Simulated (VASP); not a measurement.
# Electronic density of states of MnS

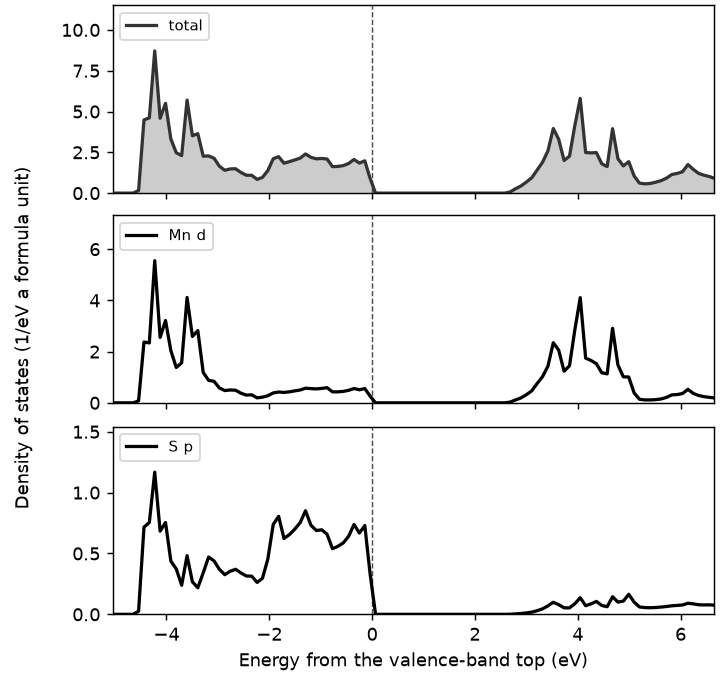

MnS (space group I4̄m2, No. 119); a = 3.989 Å and c = 5.512 Å. A PBEsol+U calculation with U = 4 eV on Mn d in VASP (12 × 12 × 12 k-points). The cell was relaxed with PBEsol+U. Zero is the top of the valence band.

Between 0 and 2.64 eV the mesh has no states: that is the gap. From about −4.5 eV up to zero the filled states follow one another without a break and hold 11 electrons a formula unit; taken together they are a mix of Mn d (45 %) and S p (20 %). The uppermost eV alone is a mix of S p (35 %) and Mn d (25 %). The run's other 8 electrons a formula unit lie deeper. In the first eV above the gap the states are mostly Mn d (about 55 %). Gaps from PBEsol+U hang on the choice of U and are often still too small. The moments, up to 4.5 μB an atom, cancel, and both spins have the same total. The cell that ran holds 4 atoms. Shares are parts of the total, and like the curves by orbital they count only what lies inside spheres round the atoms.

Cost of the run (VASP, SCF and DOS, PBEsol+U, spin-polarised, MnS, 4 atoms, k-mesh 12×12×12, cutoff 400 eV): 7.8 min of wall time on 4 MPI ranks of AMD EPYC 7R43 (Zen 3), shared host.
